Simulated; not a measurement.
# Bilayer P: surface electronic structure, part 3 of 4

How far below the vacuum do the levels of bilayer P lie, and where along the normal do they sit?

DFT, PBEsol, plane-wave PAW, default files, scalar-relativistic.

So far, work function, upper face (eV): step 2 (relaxation) 4.48; step 3 (bands by layer) 4.38.

**4. Field of 0.05 V/Å**

A field of 0.05 V/Å is put across the sheets, as a gate would, with the atoms held; the dipole correction keeps the images out.

Contents of input.yaml:

```yaml
crystal:
  lattice:
    - [4.3793, 0.0, 0.0]
    - [0.0, 3.3164, 0.0]
    - [0.0, 0.0, 22.37276816]
  atoms:
    - { symbol: P, position: [0.4190247632, 0.5, 0.6568887599] }
    - { symbol: P, position: [0.0809752368, 0.0, 0.6568887599] }
    - { symbol: P, position: [0.9201979677, 0.0, 0.5618936653] }
    - { symbol: P, position: [0.5798020323, 0.5, 0.5618936653] }
    - { symbol: P, position: [0.4201979677, 0.0, 0.4381063347] }
    - { symbol: P, position: [0.0798020323, 0.5, 0.4381063347] }
    - { symbol: P, position: [0.9190247632, 0.5, 0.3431112401] }
    - { symbol: P, position: [0.5809752368, 0.0, 0.3431112401] }
kpoints:
  mp_grid: { grid: [6, 8, 1] }
  band_path:
    path:
      - [0.5, 0.0, 0.0]
      - [0.0, 0.0, 0.0]
      - [0.0, 0.5, 0.0]
      - [0.5, 0.5, 0.0]
      - [0.5, 0.0, 0.0]
    npoints: 12
scf:
  occupations: { method: fermi_dirac, width: 0.02 }
  n_extra_bands: 10
hamiltonian:
  xc: pbesol
  pseudopotentials: { kind: paw }
output:
  forces: true
  write_potential: true
  volumetric_format: []
  fatbands: true
efield:
  axis: 3
  dipole_correction: true
  amplitude: 0.05
```

Command:

```bash
> dft run input.yaml --threads 4 --pin off --max-ram 11264MiB --backend cpu --events-out ev --progress --plain --runs-dir out
```

Numbers of over 12 decimals in the logs are rounded to 6 here.

The program printed:

```text
[...]
Crystal: 8 atoms, lattice volume = 324.931 Å³
Basis set: ecut = 420 eV, 6403 PW (Γ), exchange–correlation on 60×48×300 points (8 copies of the dense FFT grid, shifted against one another)
Bands: 30, of which v1, the nominal top of the filled ones, is band 20 counted from 1 (19 counted from 0)
Symmetry: 4 space group operations
k-points: 20 of 48
[...]
SCF iter   1: F=—  HF=-5920.448309 eV  |F-HF|=—  |Δ(HF+E_count)|=         —  Δρ=2.65e-2  dr2=1.54e0  ethr=3.10e-3  p=0.039 e·Å  D=2.15e-2 V/Å  ΔV_dip=-0.48 eV  dr2_dipole=7.48e-5  V_vac-E_F(+/−)=5.50/5.00 eV  ⟨swp⟩=10.6  Hψ=4304  notcnv=0
efield: sawtooth ramp at fractional position 0.9500 (placed from the atoms, in the widest stretch of the axis that holds none; the zero of the levels goes with the place), width 0.1000; the density the first Hamiltonian is built on has a dipole p = 0.039 e·Å; the dipole correction subtracts the counter field D = 2.15e-2 V/Å, which shifts the + side's vacuum level by -0.48 eV against the − side's; the planar-averaged density in the ramp window peaks in size at 4.6e-7 e/Å³
[...]
SCF iter   2: F=—  HF=-5920.127381 eV  |F-HF|=—  |Δ(HF+E_count)|=   3.21e-1  Δρ=1.42e-2  dr2=4.37e-1  ethr=3.10e-3  p=0.036 e·Å  D=1.99e-2 V/Å  ΔV_dip=-0.44 eV  dr2_dipole=8.55e-5  V_vac-E_F(+/−)=5.10/4.57 eV  ⟨swp⟩=1.0  Hψ=760  notcnv=0  defer=7
[...]
SCF iter   9: F=-5920.023466 eV  HF=-5920.023466 eV  |F-HF|=2.43e-8  |Δ(HF+E_count)|=   4.13e-8  Δρ=1.23e-6  dr2=2.14e-8  ethr=2.50e-10  p=0.037 e·Å  D=2.06e-2 V/Å  ΔV_dip=-0.46 eV  dr2_dipole=1.10e-8  V_vac-E_F(+/−)=4.62/4.11 eV  ⟨swp⟩=19.8  Hψ=5769  notcnv=0
SCF 1 converged in 9 iterations: F = -5920.023466 eV  dr2 = 2.14e-8
[...]
efield: sawtooth ramp at fractional position 0.9500 (kept from the solve that this one continues, or follows in the run), width 0.1000; the density the first Hamiltonian is built on has a dipole p = 0.037 e·Å; the dipole correction subtracts the counter field D = 2.06e-2 V/Å, which shifts the + side's vacuum level by -0.46 eV against the − side's; the planar-averaged density in the ramp window peaks in size at 3.1e-7 e/Å³
SCF converged after 9 iterations
Free energy (F): -5920.023466 eV
[...]
Internal energy: -5920.022027 eV  (E = F + TS)
E sigma→0 (E₀):  -5920.022746 eV
Entropy (-TS):   -0.001439 eV (-0.180 meV/atom)
Fermi energy:    1.281225 eV
Dipole field:    D = 0.020741 V/Å  (p = 0.037244 e·Å, saw-weighted, corrected)
Work function:   not extracted (applied field tilts the vacuum); planar V_es + V_field profile in the machine report
Levels:          The Fermi level and band energies are counted from a zero that moves with the ramp; work functions are not
[...]
--- Forces (eV/Å), atoms counted from 1 ---
  atom   1  P      0.01591849     0.00000000     0.07797035
  atom   2  P     -0.01591849     0.00000000     0.07797035
  atom   3  P      0.00240693     0.00000000     0.06207148
  atom   4  P     -0.00240693     0.00000000     0.06207148
  atom   5  P      0.00473461     0.00000000    -0.06085423
  atom   6  P     -0.00473461     0.00000000    -0.06085423
  atom   7  P      0.01503317     0.00000000    -0.07919323
  atom   8  P     -0.01503317     0.00000000    -0.07919323
  max |Σ_I F_I| component: 1.12e-5 eV/Å
--- Band table (eV; the first three rows and the last of 20) ---
  k-point 0: bands = [... 16 lower, -1.0546, -1.0135, 0.0177, 1.2729, 1.4773, 1.7438, 2.0604, 2.1646, ... 6 higher]
  k-point 1: bands = [... 16 lower, -1.4617, -0.9005, 0.1216, 1.0608, 1.6327, 2.1302, 3.0070, 3.1867, ... 6 higher]
  k-point 2: bands = [... 16 lower, -1.3232, -0.7460, -0.0561, 0.2286, 1.3828, 1.7572, 2.3393, 2.8751, ... 6 higher]
  k-point 19: bands = [... 16 lower, -0.8571, -0.8571, -0.8400, -0.8400, 3.1275, 3.1275, 3.1456, 3.1456, ... 6 higher]
```

Elapsed: 17 s, on 4 threads of Arm Neoverse V2, shared host; peak memory 0.67 GiB; 66 s of CPU time.

Numbers from this step:

* free energy: -5920.0235 eV
* energy at zero smearing: -5920.0227 eV
* smearing term TS: 0.001439 eV
* symmetry operations: 4
* dipole of the cell along the normal: 0.037 e*A

The electronic bands at the labelled points (eV, zero at the Fermi level; # counts the bands kept):

```csv
point,#8,#9,#10,#11,#12,#13,#14,#15
X,-1.72,-1.71,-1.37,-1.37,1.23,1.24,1.34,1.35
Γ,-2.34,-2.29,-1.26,-0.01,0.20,0.46,0.78,0.88
Y,-2.93,-2.93,-2.59,-2.59,0.54,0.54,0.64,0.64
S,-2.14,-2.14,-2.12,-2.12,1.85,1.85,1.86,1.86
X,-1.72,-1.71,-1.37,-1.37,1.23,1.24,1.34,1.35
```

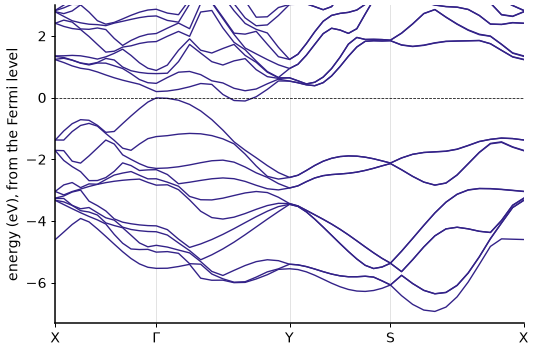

Electronic bands along the path.

Of the bands kept, 1 crosses the Fermi level on this path.

**5. Field of 0.1 V/Å**

A field of 0.1 V/Å is put across the sheets, as a gate would, with the atoms held; the dipole correction keeps the images out.

input.yaml: that of step 4 with these lines changed.

```diff
@@ -38,2 +38,2 @@
   dipole_correction: true
-  amplitude: 0.05
+  amplitude: 0.1
```

The program printed:

```text
[...]
Crystal: 8 atoms, lattice volume = 324.931 Å³
Basis set: ecut = 420 eV, 6403 PW (Γ), exchange–correlation on 60×48×300 points (8 copies of the dense FFT grid, shifted against one another)
Bands: 30, of which v1, the nominal top of the filled ones, is band 20 counted from 1 (19 counted from 0)
Symmetry: 4 space group operations
k-points: 20 of 48
[...]
SCF iter   1: F=—  HF=-5920.451162 eV  |F-HF|=—  |Δ(HF+E_count)|=         —  Δρ=2.65e-2  dr2=1.54e0  ethr=3.10e-3  p=0.077 e·Å  D=4.29e-2 V/Å  ΔV_dip=-0.96 eV  dr2_dipole=3.06e-4  V_vac-E_F(+/−)=5.73/4.74 eV  ⟨swp⟩=10.6  Hψ=4303  notcnv=0
[...]
SCF iter   9: F=-5920.026246 eV  HF=-5920.026246 eV  |F-HF|=5.29e-8  |Δ(HF+E_count)|=   6.35e-8  Δρ=2.06e-6  dr2=5.19e-8  ethr=2.50e-10  p=0.074 e·Å  D=4.13e-2 V/Å  ΔV_dip=-0.92 eV  dr2_dipole=2.40e-8  V_vac-E_F(+/−)=4.86/3.84 eV  ⟨swp⟩=20.2  Hψ=5926  notcnv=0
SCF 1 converged in 9 iterations: F = -5920.026246 eV  dr2 = 5.19e-8
[...]
SCF converged after 9 iterations
Free energy (F): -5920.026246 eV
[...]
Internal energy: -5920.024799 eV  (E = F + TS)
E sigma→0 (E₀):  -5920.025523 eV
Entropy (-TS):   -0.001447 eV (-0.181 meV/atom)
Fermi energy:    1.280773 eV
Dipole field:    D = 0.041431 V/Å  (p = 0.074397 e·Å, saw-weighted, corrected)
Work function:   not extracted (applied field tilts the vacuum); planar V_es + V_field profile in the machine report
[...]
--- Forces (eV/Å), atoms counted from 1 ---
  atom   1  P      0.01640109     0.00000000     0.07757102
  atom   2  P     -0.01640109     0.00000000     0.07757102
  atom   3  P      0.00136042     0.00000000     0.06244963
  atom   4  P     -0.00136042     0.00000000     0.06244963
  atom   5  P      0.00602919     0.00000000    -0.06003672
  atom   6  P     -0.00602919     0.00000000    -0.06003672
  atom   7  P      0.01464965     0.00000000    -0.07999791
  atom   8  P     -0.01464965     0.00000000    -0.07999791
  max |Σ_I F_I| component: 2.80e-5 eV/Å
--- Band table (eV; the first three rows and the last of 20) ---
  k-point 0: bands = [... 16 lower, -1.0542, -1.0134, 0.0173, 1.2728, 1.4764, 1.7432, 2.0607, 2.1647, ... 6 higher]
  k-point 1: bands = [... 16 lower, -1.4623, -0.9004, 0.1212, 1.0608, 1.6318, 2.1304, 3.0062, 3.1860, ... 6 higher]
  k-point 2: bands = [... 16 lower, -1.3237, -0.7459, -0.0571, 0.2291, 1.3823, 1.7568, 2.3389, 2.8752, ... 6 higher]
  k-point 19: bands = [... 16 lower, -0.8658, -0.8658, -0.8318, -0.8318, 3.1183, 3.1183, 3.1543, 3.1543, ... 6 higher]
```

Run time: 17 s. Hardware: 4 threads; peak memory 0.67 GiB; 67 s of CPU time.

Numbers from this step:

- free energy: -5920.0262 eV
- energy at zero smearing: -5920.0255 eV
- smearing term TS: 0.001447 eV
- dipole of the cell along the normal: 0.074 e*A

The electronic bands at the labelled points (eV, zero at the Fermi level; # counts the bands kept):

```csv
point,#8,#9,#10,#11,#12,#13,#14,#15
X,-1.73,-1.70,-1.37,-1.37,1.23,1.25,1.33,1.36
Γ,-2.33,-2.29,-1.26,-0.01,0.20,0.46,0.78,0.88
Y,-2.93,-2.93,-2.59,-2.59,0.54,0.54,0.64,0.64
S,-2.15,-2.15,-2.11,-2.11,1.84,1.84,1.87,1.87
X,-1.73,-1.70,-1.37,-1.37,1.23,1.25,1.33,1.36
```

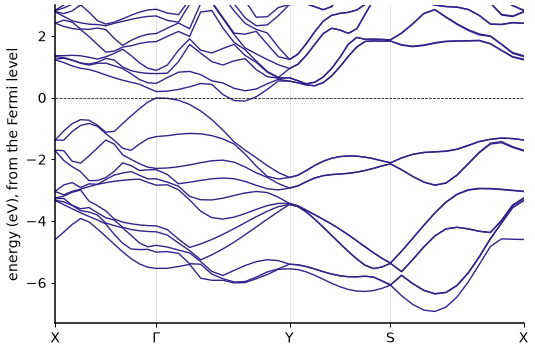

Electronic bands along the path.

Of the bands kept, 1 crosses the Fermi level on this path.

**6. Field of 0.2 V/Å**

A field of 0.2 V/Å is put across the sheets, as a gate would, with the atoms held; the dipole correction keeps the images out.

input.yaml: that of step 5 with these lines changed.

```diff
@@ -38,2 +38,2 @@
   dipole_correction: true
-  amplitude: 0.1
+  amplitude: 0.2
```

The program printed:

```text
[...]
Crystal: 8 atoms, lattice volume = 324.931 Å³
Basis set: ecut = 420 eV, 6403 PW (Γ), exchange–correlation on 60×48×300 points (8 copies of the dense FFT grid, shifted against one another)
Bands: 30, of which v1, the nominal top of the filled ones, is band 20 counted from 1 (19 counted from 0)
Symmetry: 4 space group operations
k-points: 20 of 48
[...]
SCF iter   1: F=—  HF=-5920.462550 eV  |F-HF|=—  |Δ(HF+E_count)|=         —  Δρ=2.65e-2  dr2=1.54e0  ethr=3.10e-3  p=0.154 e·Å  D=8.59e-2 V/Å  ΔV_dip=-1.92 eV  dr2_dipole=1.23e-3  V_vac-E_F(+/−)=6.18/4.21 eV  ⟨swp⟩=10.7  Hψ=4337  notcnv=0
[...]
SCF iter   9: F=-5920.037367 eV  HF=-5920.037367 eV  |F-HF|=4.06e-8  |Δ(HF+E_count)|=   8.06e-8  Δρ=2.22e-6  dr2=5.11e-8  ethr=2.50e-10  p=0.148 e·Å  D=8.26e-2 V/Å  ΔV_dip=-1.85 eV  dr2_dipole=1.87e-8  V_vac-E_F(+/−)=5.34/3.30 eV  ⟨swp⟩=20.5  Hψ=5925  notcnv=0
SCF 1 converged in 9 iterations: F = -5920.037367 eV  dr2 = 5.11e-8
[...]
SCF converged after 9 iterations
Free energy (F): -5920.037367 eV
[...]
Internal energy: -5920.035893 eV  (E = F + TS)
E sigma→0 (E₀):  -5920.036630 eV
Entropy (-TS):   -0.001474 eV (-0.184 meV/atom)
Fermi energy:    1.278778 eV
Dipole field:    D = 0.082718 V/Å  (p = 0.148536 e·Å, saw-weighted, corrected)
Work function:   not extracted (applied field tilts the vacuum); planar V_es + V_field profile in the machine report
[...]
--- Forces (eV/Å), atoms counted from 1 ---
  atom   1  P      0.01736135     0.00000000     0.07720913
  atom   2  P     -0.01736135     0.00000000     0.07720913
  atom   3  P     -0.00057919     0.00000000     0.06273856
  atom   4  P      0.00057919     0.00000000     0.06273856
  atom   5  P      0.00893167     0.00000000    -0.05803809
  atom   6  P     -0.00893167     0.00000000    -0.05803809
  atom   7  P      0.01406604     0.00000000    -0.08192057
  atom   8  P     -0.01406604     0.00000000    -0.08192057
  max |Σ_I F_I| component: 2.19e-5 eV/Å
--- Band table (eV; the first three rows and the last of 20) ---
  k-point 0: bands = [... 16 lower, -1.0528, -1.0134, 0.0155, 1.2724, 1.4726, 1.7405, 2.0613, 2.1650, ... 6 higher]
  k-point 1: bands = [... 16 lower, -1.4647, -0.9004, 0.1192, 1.0606, 1.6279, 2.1310, 3.0030, 3.1828, ... 6 higher]
  k-point 2: bands = [... 16 lower, -1.3261, -0.7457, -0.0610, 0.2309, 1.3802, 1.7551, 2.3372, 2.8754, ... 6 higher]
  k-point 19: bands = [... 16 lower, -0.8836, -0.8836, -0.8162, -0.8162, 3.0992, 3.0992, 3.1708, 3.1708, ... 6 higher]
```

Run time: 18 s. Hardware: 4 threads; peak memory 0.67 GiB; 69 s of CPU time.

This step gave:

| Property | Result |
| --- | --- |
| free energy | -5920.0374 eV |
| energy at zero smearing | -5920.0366 eV |
| smearing term TS | 0.001474 eV |
| Fermi energy | 1.279 eV |
| dipole of the cell along the normal | 0.148 e*A |

The electronic bands at the labelled points (eV, zero at the Fermi level; # counts the bands kept):

```csv
point,#8,#9,#10,#11,#12,#13,#14,#15
X,-1.74,-1.69,-1.37,-1.37,1.21,1.25,1.32,1.38
Γ,-2.33,-2.29,-1.26,-0.01,0.19,0.46,0.78,0.89
Y,-2.93,-2.93,-2.58,-2.58,0.53,0.53,0.65,0.65
S,-2.16,-2.16,-2.10,-2.10,1.82,1.82,1.89,1.89
X,-1.74,-1.69,-1.37,-1.37,1.21,1.25,1.32,1.38
```

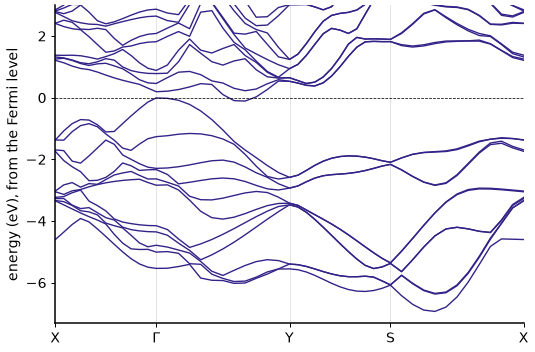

Electronic bands along the path.

Of the bands kept, 1 crosses the Fermi level on this path.

**7. Field of 0.3 V/Å**

A field of 0.3 V/Å is put across the sheets, as a gate would, with the atoms held; the dipole correction keeps the images out.

input.yaml: that of step 6 with these lines changed.

```diff
@@ -38,2 +38,2 @@
   dipole_correction: true
-  amplitude: 0.2
+  amplitude: 0.3
```

The program printed:

```text
[...]
Crystal: 8 atoms, lattice volume = 324.931 Å³
Basis set: ecut = 420 eV, 6403 PW (Γ), exchange–correlation on 60×48×300 points (8 copies of the dense FFT grid, shifted against one another)
Bands: 30, of which v1, the nominal top of the filled ones, is band 20 counted from 1 (19 counted from 0)
Symmetry: 4 space group operations
k-points: 20 of 48
[...]
SCF iter   1: F=—  HF=-5920.481142 eV  |F-HF|=—  |Δ(HF+E_count)|=         —  Δρ=2.65e-2  dr2=1.54e0  ethr=3.10e-3  p=0.231 e·Å  D=1.29e-1 V/Å  ΔV_dip=-2.88 eV  dr2_dipole=2.78e-3  V_vac-E_F(+/−)=6.64/3.69 eV  ⟨swp⟩=10.5  Hψ=4290  notcnv=0
[...]
SCF iter   9: F=-5920.055909 eV  HF=-5920.055909 eV  |F-HF|=1.33e-8  |Δ(HF+E_count)|=   1.12e-7  Δρ=2.01e-6  dr2=3.27e-8  ethr=2.50e-10  p=0.223 e·Å  D=1.24e-1 V/Å  ΔV_dip=-2.77 eV  dr2_dipole=9.24e-9  V_vac-E_F(+/−)=5.82/2.76 eV  ⟨swp⟩=18.7  Hψ=6020  notcnv=0
SCF 1 converged in 9 iterations: F = -5920.055909 eV  dr2 = 3.27e-8
[...]
WARN: The input density's exchange-correlation potential varies sharply where the density is thin. Do not read a vacuum level from v_tot or v_xc, or from such a field of the output density. On a cell that repeats whose density bears no net charge and no dipole along the vacuum's axis use v_es (v_loc + v_h of the components); under efield.dipole_correction with no amplitude use v_es + v_field, which holds any external [...]
SCF converged after 9 iterations
Free energy (F): -5920.055909 eV
[...]
Internal energy: -5920.054393 eV  (E = F + TS)
E sigma→0 (E₀):  -5920.055151 eV
Entropy (-TS):   -0.001515 eV (-0.189 meV/atom)
Fermi energy:    1.275400 eV
Dipole field:    D = 0.124028 V/Å  (p = 0.222715 e·Å, saw-weighted, corrected)
Work function:   not extracted (applied field tilts the vacuum); planar V_es + V_field profile in the machine report
[...]
--- Forces (eV/Å), atoms counted from 1 ---
  atom   1  P      0.01826427     0.00000000     0.07744333
  atom   2  P     -0.01826427     0.00000000     0.07744333
  atom   3  P     -0.00240217     0.00000000     0.06240121
  atom   4  P      0.00240217     0.00000000     0.06240121
  atom   5  P      0.01232058     0.00000000    -0.05559453
  atom   6  P     -0.01232058     0.00000000    -0.05559453
  atom   7  P      0.01378859     0.00000000    -0.08425285
  atom   8  P     -0.01378859     0.00000000    -0.08425285
  max |Σ_I F_I| component: 5.67e-6 eV/Å
--- Band table (eV; the first three rows and the last of 20) ---
  k-point 0: bands = [... 16 lower, -1.0507, -1.0135, 0.0124, 1.2715, 1.4662, 1.7360, 2.0622, 2.1652, ... 6 higher]
  k-point 1: bands = [... 16 lower, -1.4687, -0.9005, 0.1158, 1.0601, 1.6213, 2.1318, 2.9976, 3.1777, ... 6 higher]
  k-point 2: bands = [... 16 lower, -1.3301, -0.7456, -0.0674, 0.2335, 1.3765, 1.7521, 2.3342, 2.8755, ... 6 higher]
  k-point 19: bands = [... 16 lower, -0.9021, -0.9021, -0.8016, -0.8016, 3.0794, 3.0794, 3.1862, 3.1862, ... 6 higher]
```

Run time: 18 s. Hardware: 4 threads; peak memory 0.67 GiB; 70 s of CPU time.

This step gave:

- free energy: -5920.0559 eV
- energy at zero smearing: -5920.0552 eV
- smearing term TS: 0.001515 eV
- Fermi energy: 1.275 eV
- dipole of the cell along the normal: 0.223 e*A

(Continued in part 4 of 4.)

[Logs are printed without paths, hosts, clocks, repeated set-up lines and the standing remarks that a program may print on its own settings, such as how far it seeks lower states.]

[Hosts, paths, dates, database ids (printed as entryN), source tags and the programs' standing remarks are cut or masked in the printed files.]

[Maps of the electrostatic potential energy from the program leave out the sawtooth potential of an applied field or a dipole correction, so their vacuum need not be flat; work functions include it.]
